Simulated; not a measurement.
# S_H in AlH3 (R-3c), charge −1, part 2 of 2

Wanted: the geometry of S_H at charge −1 in AlH3 (R-3c), and the states that it brings. We take a cell of 64 host atoms with 1 H taken out and 1 S put in.

Plane-wave PAW DFT, LDA; relaxation and single points of a defect supercell at fixed charge in a uniform background.

So far: Set-up; Geometry, LDA.

## 3. Levels and charges at this geometry

Level of this step: plane-wave PAW DFT, LDA; single point of a charged defect supercell on the structure relaxed with LDA.

The relaxed structure is kept and the sampling changed to a 2×2×2 shifted mesh. This run also reports how far each state near the gap is spread.

The sampling is now a 2×2×2 shifted mesh.

Contents of qm1.point/input.yaml:

```yaml
crystal:
  checkpoint: "../qm1.relax.run"
  host: checkpoint
total_charge: -1
basis:
  ecutwfc: 420
  xc_grid: 2
hamiltonian:
  xc: lda
kpoints:
  mp_grid: { grid: [2, 2, 2], shift: [0.5, 0.5, 0.5] }
scf:
  occupations: { method: fermi_dirac, width: 0.01 }
  max_iter: 100
output:
  forces: true
  eigenvalues: true
  charged_corrections:
    epsilon: [5.15, 5.15, 5.35]
    static_epsilon: [11.67, 11.67, 14.54]
    defect_position: [0.375, 0.55869, 0.69131]
  eigenstates: { localisation: true }
  populations: true
  band_densities: [{ bands: [v1, v1] }, { bands: [c1, c1] }]
  write_density: true
  write_potential: true
  volumetric_format: npy
checkpoint:
  write: "../qm1.point.run"
  compress: false
  write_wavefunctions: false
  write_every: 100000
```

Command:

```bash
dft run input.yaml --threads 2 --pin off --max-ram 3768MiB --backend cpu --events-out ev --progress --plain --runs-dir out
```

Numbers of over 12 decimals in the logs are rounded to 6 here.

What it wrote:

```text
[...]
crystal.checkpoint: the structure is that of <dir>, a `relax` run, at its step 9: its result, under lda at a charge of -1 e; 64 atoms read, 0 with a starting moment; no density is read with it (checkpoint.read); crystal.structure_sha256 for this input is
[...]
Crystal: 64 atoms, lattice volume = 497.759 Å³
Basis set: ecut = 420 eV, 9777 PW (Γ), exchange–correlation on 128×128×128 points (8 copies of the dense FFT grid, shifted against one another)
Bands: 115, of which v1, the nominal top of the filled ones, is band 51 counted from 1 (50 counted from 0)
Symmetry: 1 space group operations
[...]
k-points: 4 of 8 (time reversal used)
[...]
SCF iter   1: F=—  HF=-9806.842461 eV  |F-HF|=—  |Δ(HF+E_count)|=         —  Δρ=1.40e-2  dr2=7.43e-1  ethr=1.77e-3  ⟨swp⟩=6.2  Hψ=2272  notcnv=0  defer=127
[...]
SCF iter   7: F=-9806.560132 eV  HF=-9806.560132 eV  |F-HF|=2.36e-10  |Δ(HF+E_count)|=   4.08e-8  Δρ=1.07e-6  dr2=6.67e-9  ethr=9.80e-11  ⟨swp⟩=19.5  Hψ=4123  notcnv=0
SCF 1 converged in 7 iterations: F = -9806.560132 eV  dr2 = 6.67e-9
[...]
SCF converged after 7 iterations
Free energy (F): -9806.560132 eV
[...]
Internal energy: -9806.560132 eV  (E = F + TS)
E sigma→0 (E₀):  -9806.560132 eV
Fermi energy:    4.104283 eV
[...]
--- Forces (eV/Å), atoms counted from 1 ---
  atom   1  Al    -0.02108781     0.07206131    -0.06008796
  atom   2  Al     0.01486392     0.05198957    -0.01233488
  [... 20 atoms left out ...]
  atom  23  H      0.05683059     0.00789101     0.05106233
  [... 1 atom left out ...]
  atom  25  Al     0.09410429    -0.03401532    -0.13593185
  [... 1 atom left out ...]
  atom  27  H     -0.05293593     0.00034686    -0.00797803
  atom  28  S      0.00116718    -0.01048156    -0.00504653
  atom  29  H     -0.03582292    -0.04402689    -0.05095774
  [... 1 atom left out ...]
  atom  31  H     -0.00869996     0.05456731    -0.04021421
  atom  32  H      0.04984365     0.09222054     0.03526800
  [... 10 atoms left out ...]
  atom  43  H     -0.10248033     0.00496613    -0.03652198
  [... 12 atoms left out ...]
  atom  56  H      0.02667818     0.04606976     0.00777593
  [... 1 atom left out ...]
  atom  58  Al    -0.01790907    -0.09652013     0.13892962
  [... 6 atoms left out ...]
  max |Σ_I F_I| component: 9.86e-7 eV/Å
[...]
F Makov-Payne    = n/a  (the rows are of the electrons' constant alone; dft place-levels tells what screens the charge)
[...]
--- Band table (eV) ---
[...]
[... further k-points left out ...]
--- Löwdin populations: 64 sites ---
  site symbol       q [e]
     0     Al      2.3802
     1     Al      2.4153
  [... 20 atoms left out ...]
    22      H      1.1919
  [... 1 atom left out ...]
    24     Al      2.4087
  [... 1 atom left out ...]
    26      H      1.1932
    27      S      6.4355
    28      H      1.1918
  [... 1 atom left out ...]
    30      H      1.2033
    31      H      1.2007
  [... 10 atoms left out ...]
    42      H      1.2007
  [... 12 atoms left out ...]
    55      H      1.1933
  [... 1 atom left out ...]
    57     Al      2.4086
  [... 6 atoms left out ...]
  spilling = 0.009784 (of n_electrons = 102.000000)
--- Band densities, each state counted as filled ---
  window                                       electrons  max residual (eV)  cut levels
  bands: [v1, v1]                               2.000000             3.1e-9           0
  bands: [c1, c1]                               2.000000             2.2e-4           0
```

It took 25 s on 2 threads of Arm Neoverse V2, shared host; peak memory 0.91 GiB.

Under LDA at a 2×2×2 shifted mesh the largest force component on this structure is 0.16 eV/Å, so it isn't at rest in these settings.

From eigenstates.tsv, first k-point; energies on the run's zero. The participation number counts the atoms that a state is spread over, of 64; bands count from 0.

| spin | band | energy (eV) | occupation | participation | largest share on | share |
| --- | --- | --- | --- | --- | --- | --- |
| both | 45 | 1.561 | 2.00 | 37.1 | H61 | 0.05 |
| both | 46 | 1.632 | 2.00 | 41.2 | H36 | 0.05 |
| both | 47 | 1.750 | 2.00 | 42.6 | H32 | 0.05 |
| both | 48 | 2.213 | 2.00 | 11.6 | S28 | 0.23 |
| both | 49 | 2.646 | 2.00 | 9.1 | S28 | 0.30 |
| both | 50 | 2.990 | 2.00 | 5.3 | S28 | 0.42 |
| both | 51 | 5.120 | 0.00 | 47.1 | Al18 | 0.04 |
| both | 52 | 5.595 | 0.00 | 57.4 | H38 | 0.03 |
| both | 53 | 5.647 | 0.00 | 57.2 | Al17 | 0.03 |
| both | 54 | 5.894 | 0.00 | 53.0 | Al57 | 0.04 |
| both | 55 | 6.434 | 0.00 | 50.8 | Al9 | 0.05 |

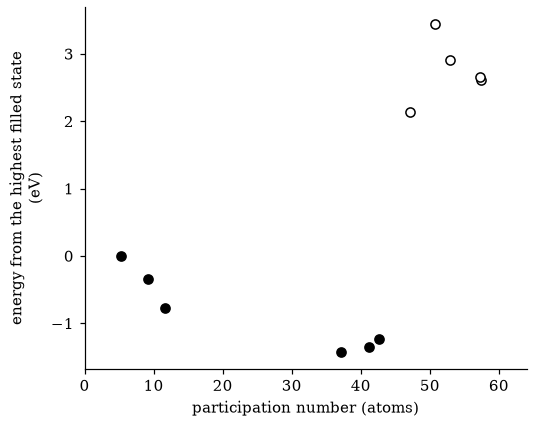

States next to the filling edge at the first k-point: energy against spread. Filled marks are occupied, open marks empty.

Under LDA at the first k-point of a 2×2×2 shifted mesh, the highest filled state is spread over 5 of 64 atoms, and the lowest empty one, 2.13 eV above it, is spread over 47 of 64 atoms.

Valence electrons by atom (Löwdin), nearest atoms first, with the excess over far atoms of the same element, which can also hold differences between inequivalent host sites (the log counts sites from 0):

| atom | distance from the centre (Å) | electrons | excess |
| --- | --- | --- | --- |
| S28 | 0.48 | 6.436 | - |
| Al25 | 1.94 | 2.409 | -0.003 |
| Al58 | 1.95 | 2.409 | -0.003 |
| H29 | 2.47 | 1.192 | -0.004 |
| H56 | 2.47 | 1.193 | -0.002 |
| H27 | 2.47 | 1.193 | -0.002 |
| H23 | 2.47 | 1.192 | -0.004 |
| H43 | 2.71 | 1.201 | 0.005 |

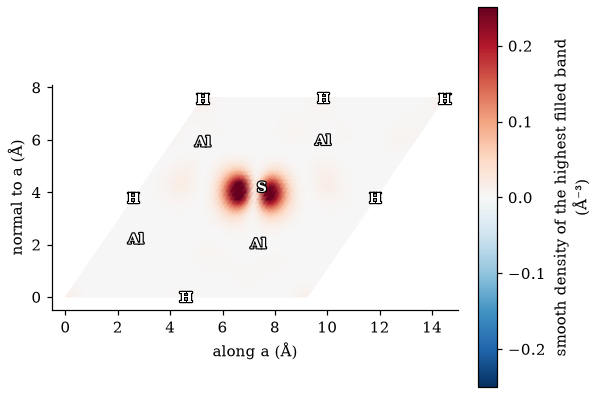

Smooth density of the highest filled band in the ac plane at fractional y = 0.546, through the centre, with atoms of Al and H and S within 0.45 Å of it.

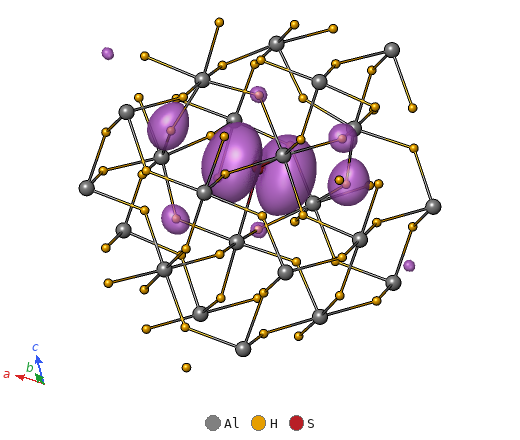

Surfaces of smooth density of the highest filled band = ±0.029 Å⁻³, which hold about 50 % of the integral of its size. The two colours are the two signs. Atoms within 5.5 Å of the centre are drawn. Bonds to atoms that aren't drawn are left out.

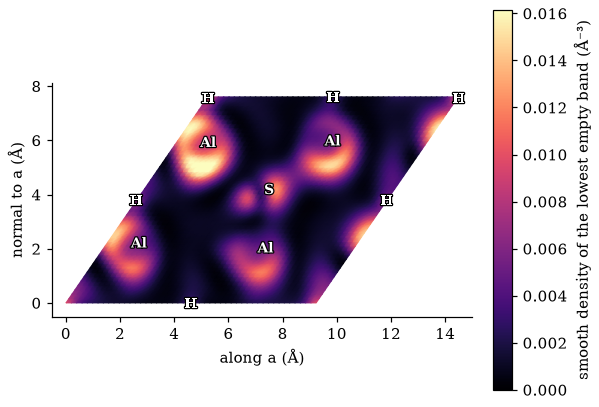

Smooth density of the lowest empty band in the ac plane at fractional y = 0.546, through the centre, with atoms of Al and H and S within 0.45 Å of it.

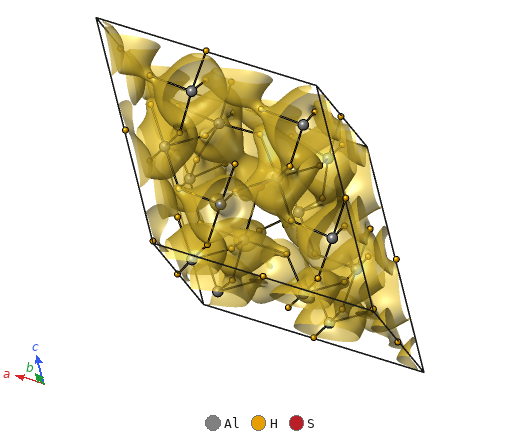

Surface of smooth density of the lowest empty band = 0.0047 Å⁻³, which holds about 70 % of the integral of its size. Bonds to atoms that aren't drawn are left out.

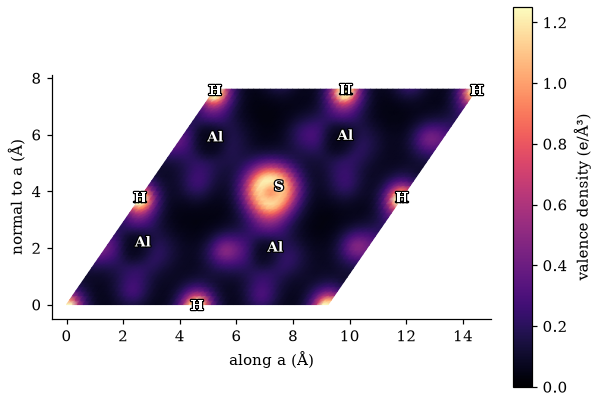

Valence density in the ac plane at fractional y = 0.546, through the centre, with atoms of Al and H and S within 0.45 Å of it. It is the smooth field of the valence electrons, not physical close to the nuclei.

## 4. One more run at this charge

The first relaxation is repeated from another random start, with a change in its input.

Contents of qm1.try1/input.yaml:

```yaml
crystal:
  lattice:
    - [4.29437445, 2.47935828, 7.79164247]
    - [-4.29437445, 2.47935828, 7.79164247]
    - [0.0, -4.95871645, 7.7916425]
  atoms:
    - { symbol: Al, position: [0.25, 0.25, 0.25] }
    - { symbol: Al, position: [0.0, 0.0, 0.0] }
[... 10 atom lines left out ...]
    - { symbol: H, position: [0.45360754, 0.29639246, 0.625] }
    - { symbol: H, position: [0.125, 0.45360754, 0.79639246] }
[... 8 atom lines left out ...]
    - { symbol: H, position: [0.29639246, 0.625, 0.45360754] }
[... 1 atom line left out ...]
    - { symbol: Al, position: [0.25, 0.75, 0.75] }
[... 1 atom line left out ...]
    - { symbol: H, position: [0.20360754, 0.875, 0.54639246] }
    - { symbol: S, position: [0.375, 0.54639246, 0.70360754] }
    - { symbol: H, position: [0.45360754, 0.79639246, 0.625] }
[... 1 atom line left out ...]
    - { symbol: H, position: [0.29639246, 0.625, 0.95360754] }
    - { symbol: H, position: [0.04639246, 0.70360754, 0.875] }
[... 13 atom lines left out ...]
    - { symbol: H, position: [0.625, 0.45360754, 0.79639246] }
[... 9 atom lines left out ...]
    - { symbol: H, position: [0.54639246, 0.70360754, 0.375] }
[... 1 atom line left out ...]
    - { symbol: Al, position: [0.5, 0.5, 0.5] }
[... 5 atom lines left out ...]
    - { symbol: H, position: [0.54639246, 0.70360754, 0.875] }
  host:
    repeats: [2, 2, 2]
    atoms:
      - { symbol: Al, position: [0.5, 0.5, 0.5] }
      - { symbol: Al, position: [0.0, 0.0, 0.0] }
      # ... 6 more atoms of the perfect host
total_charge: -1
basis:
  ecutwfc: 420
  xc_grid: 2
hamiltonian:
  xc: lda
kpoints:
  mp_grid: { grid: [1, 1, 1], shift: [0.25, 0.25, 0.25] }
scf:
  occupations: { method: fixed }
  max_iter: 100
output:
  forces: true
  charged_corrections:
    epsilon: [5.15, 5.15, 5.35]
    static_epsilon: [11.67, 11.67, 14.54]
    defect_position: [0.375, 0.55869, 0.69131]
relax:
  f_tol: 0.02
  max_steps: 40
  random_displacement: { amplitude: 0.03, seed: 10089 }
  constraints:
    - { sites: [0, 1, 3, 4, 5, 6, 7, 8, 9, 10, 11, 14, 15, 16, 17, 18, 19, 20, 21, 23, 25, 29, 32, 33, 34, 35, 36, 37, 38, 39, 40, 41, 43, 44, 46, 48, 49, 50, 51, 52, 53, 54, 56, 58, 59, 60, 61, 62, 63], fix: xyz }
```

What it wrote:

```text
[...]
Crystal: 64 atoms, lattice volume = 497.759 Å³
Basis set: ecut = 420 eV, 9777 PW (Γ), exchange–correlation on 128×128×128 points (8 copies of the dense FFT grid, shifted against one another)
Bands: 115, of which v1, the nominal top of the filled ones, is band 51 counted from 1 (50 counted from 0)
Symmetry: 1 space group operations
k-points: 1
[...]
SCF iter   1: F=—  HF=-9800.552112 eV  |F-HF|=—  |Δ(HF+E_count)|=         —  Δρ=1.36e-2  dr2=6.23e-1  ethr=1.77e-3  ⟨swp⟩=4.0  Hψ=391  notcnv=0  defer=60
[...]
SCF iter   3: F=—  HF=-9800.304178 eV  |F-HF|=—  |Δ(HF+E_count)|=   4.80e-2  Δρ=4.26e-4  dr2=9.29e-4  ethr=1.28e-4  ⟨swp⟩=3.0  Hψ=108  notcnv=0  defer=7
automatic band count: iteration 3 solves 60 bands in place of 115: the levels show a gap, and the empty bands left out lie too high to hold charge; the band table lists the bands solved (type scf.n_extra_bands for more)
SCF iter   4: F=—  HF=-9800.304363 eV  |F-HF|=—  |Δ(HF+E_count)|=   1.86e-4  Δρ=1.34e-4  dr2=1.25e-4  ethr=9.11e-7  ⟨swp⟩=2.0  Hψ=106  notcnv=0  defer=7
[...]
SCF iter   6: F=-9800.304351 eV  HF=-9800.304351 eV  |F-HF|=4.23e-8  |Δ(HF+E_count)|=   7.14e-8  Δρ=6.17e-6  dr2=1.84e-7  ethr=4.15e-9  ⟨swp⟩=2.0  Hψ=183  notcnv=0
SCF 1 converged in 6 iterations: F = -9800.304351 eV  dr2 = 1.84e-7
[...]
relax step   1: F+E_penalty+E_count = -9800.30435138 eV  Δ(F+E_penalty+E_count) = +0.000e0 eV  max|allowed force component| = 1.167e1 eV/Å  Δτ_max = 0.0000 Å  (6 SCF iters, dr2 threshold 1.00e-5 eV, accepted)
[...]
[... 1 atom left out ...]
  atom  25  Al    -0.00282363     0.00175877    -0.00037739
  [... 2 atoms left out ...]
  atom  28  S      0.00094283    -0.00401216     0.00065060
  atom  29  H     -0.00177193    -0.00016448     0.00106740
  [... 1 atom left out ...]
  atom  31  H     -0.00206647     0.00197694    -0.00333063
  atom  32  H      0.00005487    -0.00007765    -0.00008959
  [... 13 atoms left out ...]
  atom  46  H      0.00107066    -0.00156133     0.00011734
  [... 11 atoms left out ...]
  atom  58  Al     0.00117889     0.00206785    -0.00077374
  [... 6 atoms left out ...]
  max |Σ_I F_I| component: 1.85e-5 eV/Å
[...]
E_corr1          = +0.165537  (monopole, in the medium of both constants, with the held ions' static answer)
[...]
--- Band table (eV) ---
[...]
--- Relaxed structure (6 steps of the walk, 6 accepted, 0 SCFs on fresh bases) ---
  F+E_penalty+E_count = -9805.50324062 eV   max|allowed force component| = 4.177e-3 eV/Å
  atoms:
    - { symbol: Al, position: [0.25, 0.250000, 0.25] }
    - { symbol: Al, position: [0.0, 0.0, 0.0] }
    [... 10 atoms left out ...]
    - { symbol: H, position: [0.462788, 0.278186, 0.598143] }
    - { symbol: H, position: [0.090464, 0.444590, 0.808053] }
    [... 8 atoms left out ...]
    - { symbol: H, position: [0.302239, 0.621093, 0.447135] }
    [... 1 atom left out ...]
    - { symbol: Al, position: [0.235655, 0.759522, 0.764378] }
    [... 2 atoms left out ...]
    - { symbol: S, position: [0.375132, 0.477392, 0.772566] }
    - { symbol: H, position: [0.447783, 0.802875, 0.628896] }
    [... 1 atom left out ...]
    - { symbol: H, position: [0.287207, 0.651921, 0.971805] }
    - { symbol: H, position: [0.017836, 0.719004, 0.896350] }
    [... 13 atoms left out ...]
    - { symbol: H, position: [0.659781, 0.441786, 0.805571] }
    [... 11 atoms left out ...]
    - { symbol: Al, position: [0.514412, 0.485625, 0.490452] }
    [... 6 atoms left out ...]
[key lines of the parts left out:]
SCF converged after 5 iterations
Free energy (F): -9805.503241 eV
Fermi energy:    2.935206 eV
```

Run time: 16 s. Hardware: 2 threads; peak memory 0.58 GiB; 30 s of CPU time.

The run converged with other settings, drawn as a test and not checked for convergence; the results below rest on the first set.

What was changed: neighbours alone relax (within 2.8 A).

Its energy stands 0.344 eV above that of the sound run.

From the caveats of place-levels on the LDA run of this state at a 2×2×2 shifted mesh, each cut to its opening words:

- charge −1: how wide its charge is, is not read beside other atoms or cores, and a band state would take no correction
- charge −1: its alignment with the host at atomic sites is doubtful: the cell is too small to show whether the defect's potential has decayed: take a larger one
- charge −1: its alignment with the host at atomic sites is doubtful: the bonds of the host's hydrogens, which are not read, differ in the charged cell from the host's by [...]
- charge −1: the host's ions (past the first shell or, of a walk that freed a part, those that it held) aren't shown at rest: they stand up to 0.359 Å off their sites, 2.17 [...]
- charge −1: its sublattices stand up to 0.0241 Å off the host's, which by the two runs' forces adds about +0.02 eV to its energy against the host's, and moves the band [...]

## 5. Outcome

```yaml
charge: −1
total_moment: none, the run has no spin polarisation
energy_gained_in_the_first_finished_relaxation_of_this_state_as_set_up: 5.48 eV, from the randomly displaced start
largest_displacement_from_the_ideal_sites: 0.48 Å
neighbours_of_s28: Al 2.16, Al 2.17, H 2.36, H 2.37, H 2.65, H 2.65, H 2.66, H 2.66 Å
correction_by_place_levels_image_charge_and_alignment_lda: -0.21 eV
move_of_s28_off_its_site: 0.48 Å
highest_filled_state_at_the_first_k_point: spread over 5 of 64 atoms
lowest_empty_state_at_the_first_k_point: 2.13 eV above it, spread over 47 of 64 atoms
```

**Reading.** At charge −1 the cell relaxes by 5.48 eV from its start (a figure that depends in part on that start) in its first finished relaxation; after the last one (LDA) atoms stand up to 0.48 Å from the ideal sites; at the first k-point the highest filled state is spread over 5 of 64 atoms and the lowest empty one lies 2.13 eV above it. place-levels (LDA) holds charge −1 at 0 μB, and puts (0/−1) at 1.21 eV (no change of the lowest state) above the valence top, with a gap of 2.32 eV. The energy fell by 5.480 eV from the randomly displaced start; against the sites as typed, S28 ends farthest off, by 0.48 Å, once the mean shift is taken out. What this leaves open: the images are only 8.6 Å apart; LDA makes the gap too small and tends to spread out bound carriers; force components of up to 0.16 eV/Å remain in a run at the final settings.

[Logs are printed without paths, hosts, clocks, repeated set-up lines and the standing remarks that a program may print on its own settings, such as how far it seeks lower states.]

[Hosts, paths, dates, database ids (printed as entryN), source tags and the programs' standing remarks are cut or masked in the printed files.]

[A defect's name tells the site on which it was built; relaxed atoms can leave that site.]

[For some hosts the program warned that the k-mesh of the response run may be too coarse for force constants and the static dielectric constant; such warnings are not shown here.]
